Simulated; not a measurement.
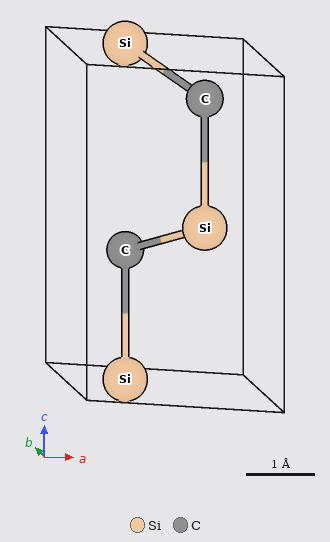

Fig. 1: The input geometry (ball-and-stick view of the cell of the calculation, seen slightly off an axis). An atom can appear more than once, as a periodic image.

# Run report: SiC, single-point calculation

The run: single-point calculation of SiC (4 atoms in the cell). Method and program: DFT PBE, scalar-relativistic, plane waves, PAW, no spin polarisation.

The structure derives from an entry of the Crystallography Open Database. Figures and captions count atoms from 1; the log counts them from 0 in places.

### The input
```yaml
crystal:
  lattice:
    - [3.0759982064, 0.0, 0.0]
    - [-1.5379991032, 2.6638925888, 0.0]
    - [0.0, 0.0, 5.048]
  atoms:
    - { symbol: Si, position: [0.3333333333, 0.6666666667, 0.0] }
    - { symbol: Si, position: [0.6666666667, 0.3333333333, 0.5] }
    - { symbol: C, position: [0.3333333333, 0.6666666667, 0.385] }
    - { symbol: C, position: [0.6666666667, 0.3333333333, 0.885] }
basis:
  ecutwfc: 420
kpoints:
  mp_grid: { grid: [6, 6, 4] }
hamiltonian:
  xc: pbe
scf:
  occupations: { method: gaussian, width: 0.1 }
output:
  forces: true
  stress: true
  eigenvalues: true
```

Run on 2 threads of Intel Xeon (Granite Rapids), 32 GiB of memory available, shared host.

Run as:
```bash
dft run input.yaml --threads 2 --pin off --max-ram 5120MiB --backend cpu --events-out ev --progress --plain --runs-dir out
```

### Log
```
Engine: dft, x86_64-unknown-linux-gnu
Pseudopotentials: kind: paw
Pseudopotential: Si, paw, valence charge 4, recommended cutoff 420 eV (normal), Si.paw
Pseudopotential: C, paw, valence charge 4, recommended cutoff 420 eV (normal), C.paw
Functional definition: PBE
  parameter kappa = 0.804
  parameter beta = 0.06672455060314922
  exchange = pbe_x(kappa = kappa, mu = beta*pi^2/3)
  correlation = pbe_c(beta = beta)
Crystal: 4 atoms, lattice volume = 41.364 Å³
Basis set: ecut = 420 eV, 785 PW (Γ), exchange–correlation on 48×48×72 points (8 copies of the dense FFT grid, shifted against one another)
Bands: 12, of which v1, the nominal top of the filled ones, is band 8 counted from 1 (7 counted from 0)
Symmetry: 12 space group operations
Space group: P63mc (ITA 186), of the structure as read, at distance tolerance 3.5e-5 Å
k-points: 21 of 144 (time reversal used)
Non-local potential: Si, projectors of the file, l = 0: 2, l = 1: 2, l = 2: 2
Non-local potential: C, projectors of the file, l = 0: 2, l = 1: 2, l = 2: 1
PAW form: soft (Blöchl's): semilocal exchange-correlation on the pseudo side does not see the compensation charge
PAW one-centre angular grid: Si, 110 points (default); XC on 64 Gauss nodes
PAW one-centre angular grid: C, 110 points (default); XC on 64 Gauss nodes
Initial density: superposition of atomic densities (neutral atoms: chi_scale 0, normalization atom), corrected by the library's trained network
Initial wavefunctions: pseudopotential atomic-orbital guess
Functional: x = pbe(κ = 0.804, μ = 0.2195149727645171), c = pbe(β = 0.06672455060314922)
SCF iter   1: F=—  HF=-1774.256259 eV  |F-HF|=—  |Δ(HF+E_count)|=         —  Δρ=2.24e-3  dr2=2.11e-3  ethr=1.77e-3  ⟨swp⟩=5.1  Hψ=1630  notcnv=0
preconditioner: auto → none  [insulator: Δε(μ)=2.299 eV  Ē_g=11.917 eV  σ=0.100 eV  W_gap=1.00  n_scr=2 (ndim 8)  ℏωp=23.1 eV  f_vac=0.000  D(μ)=0.00/eV (n_scr^D=0)  ε∞_Penn≈4.8]
SCF iter   2: F=—  HF=-1774.256327 eV  |F-HF|=—  |Δ(HF+E_count)|=   6.79e-5  Δρ=8.24e-4  dr2=1.57e-4  ethr=1.32e-5  ⟨swp⟩=2.1  Hψ=579  notcnv=0
SCF iter   3: F=—  HF=-1774.256364 eV  |F-HF|=—  |Δ(HF+E_count)|=   3.76e-5  Δρ=3.68e-4  dr2=2.19e-5  ethr=9.78e-7  ⟨swp⟩=2.0  Hψ=378  notcnv=0
SCF iter   4: F=—  HF=-1774.256391 eV  |F-HF|=—  |Δ(HF+E_count)|=   2.63e-5  Δρ=7.01e-5  dr2=9.18e-7  ethr=1.37e-7  ⟨swp⟩=2.4  Hψ=404  notcnv=0
iter 5 did not close the SCF: its close was put off for the readings that it lacked (scf_convergence_deferred on its scf_iter line)
SCF iter   5: F=-1774.256392 eV  HF=-1774.256392 eV  |F-HF|=1.98e-8  |Δ(HF+E_count)|=   1.57e-6  Δρ=7.69e-6  dr2=1.14e-8  ethr=5.74e-9  ⟨swp⟩=2.4  Hψ=427  notcnv=0
SCF iter   6: F=-1774.256392 eV  HF=-1774.256392 eV  |F-HF|=2.03e-10  |Δ(HF+E_count)|=   2.26e-8  Δρ=7.74e-7  dr2=1.35e-10  ethr=7.14e-11  ⟨swp⟩=2.0  Hψ=874  notcnv=0
SCF 1 converged in 6 iterations: F = -1774.256392 eV  dr2 = 1.35e-10
  greatest PAW one-centre occupation: 0.645 electrons in one spin orbital (limit 2), on the C atom at site 3 (counted from 0), in its partial waves of l = 0
```

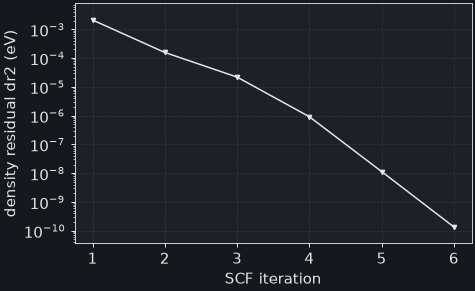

Fig. 2: Convergence of the self-consistent field: density residual dr2 against the SCF iteration. The residual falls at every step.

```
SCF converged after 6 iterations
Free energy (F): -1774.256392 eV
Harris-Foulkes:  -1774.256392 eV  (|F-HF|=2.03e-10)
Internal energy: -1774.256392 eV  (E = F + TS)
E sigma→0 (E₀):  -1774.256392 eV
Fermi energy:    10.946582 eV
--- Per-component energies (eV) ---
  E_band       = 57.529308
  E_kinetic    = 271.822578
  E_local      = -211.109569  (includes V_loc(G=0)·N_el)
  E_nonlocal   = 103.676287
  E_hartree    = 65.244048
  E_xc         = -211.133443
  E_vxc        = -218.906871  (∫ρ·V_xc dr)
  E_paw        = -1224.185220  (= ΣΔE_a)
  E_vpaw       = -18.441179  (= ΣTr[D̂ρ^β])
  E_aug_tail   = 0.000028  (compensation charges beyond the density's cutoff)
  E_ewald      = -568.571100
  E_smearing   = -0.000000  (= −TS)
  E_closure    = -0.000000  (closes the sum)
  Σ components = -1774.256392   (vs F -1774.256392, Δ=0.00e0)
--- Forces (eV/Å), atoms counted from 1 ---
  atom   1  Si     0.00000000     0.00000000     0.74517889
  atom   2  Si    -0.00000000    -0.00000000     0.74517889
  atom   3  C     -0.00000000     0.00000000    -0.74518140
  atom   4  C      0.00000000     0.00000000    -0.74518140
  max |Σ_I F_I| component: 5.03e-6 eV/Å
--- Stress (GPa, compression-positive) ---
        5.366002       0.000000      -0.000000
        0.000000       5.366002       0.000000
       -0.000000       0.000000       0.357505
  P = ⅓ Tr σ = 3.6965 GPa (36.965 kbar)
--- Band table (eV; the first three rows and the last of 21) ---
  k-point 0: bands = ["-5.9405", "-2.4381", "1.0923", "8.2299", "8.2299", "9.5103", "9.5103", "9.7869", "14.4028", "15.7968", "16.2907", "16.2907"]
  k-point 1: bands = ["-5.6373", "-3.4166", "2.5712", "8.2151", "8.3940", "8.3940", "9.2960", "9.2960", "14.6834", "16.4093", "16.4093", "16.6288"]
  k-point 2: bands = ["-4.7524", "-4.7524", "5.3302", "5.3302", "8.8198", "8.8198", "8.8198", "8.8198", "15.4893", "15.4893", "16.9541", "16.9541"]
  k-point 20: bands = ["-1.1277", "-1.1277", "1.8474", "1.8474", "3.9300", "3.9300", "8.0361", "8.0361", "14.5989", "14.5989", "15.7525", "15.7525"]
```

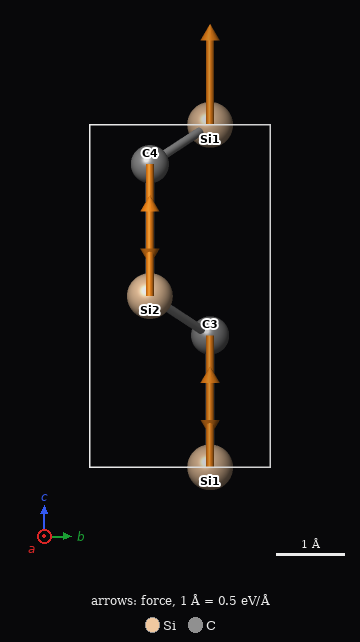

Fig. 3: Forces on the atoms as orange arrows (ball-and-stick view of the cell of the calculation, along the a axis; atoms are numbered from 1 in the order of the input). The largest act on C3, C4 (0.75 eV/Å); Si1, Si2 (0.75 eV/Å). The geometry is not a stationary point of this energy.

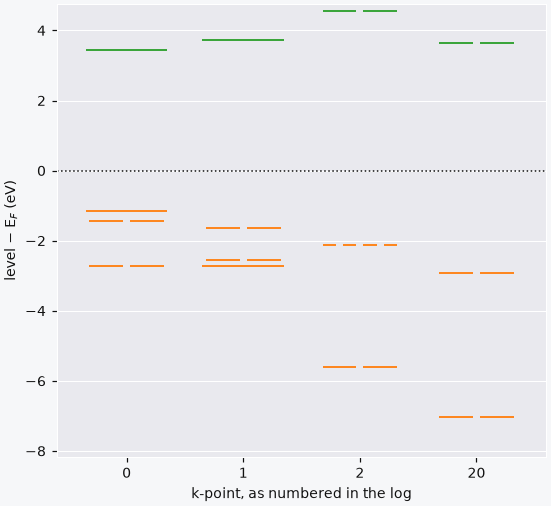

Fig. 4: Kohn–Sham levels near the Fermi level (dotted) at the few k-points that the log prints; levels within 0.02 eV of each other stand side by side. Among these points the highest filled and lowest empty levels are 4.62 eV apart; the gap on the full mesh, 2.32 eV, has an edge at a point that isn't printed.

### Summary

| quantity | value |
| --- | --- |
| outcome | converged |
| space group (tolerance 0.01 Å) | P6₃mc (186) |
| electrons treated | 16 |
| free energy | −1774.2564 eV |
| Fermi energy | 10.947 eV |
| gap on the k-point mesh | 2.32 eV |
| pressure | 3.70 GPa |
| largest force (length of the vector) | 0.745 eV/Å |
| peak memory | 0.32 GiB |
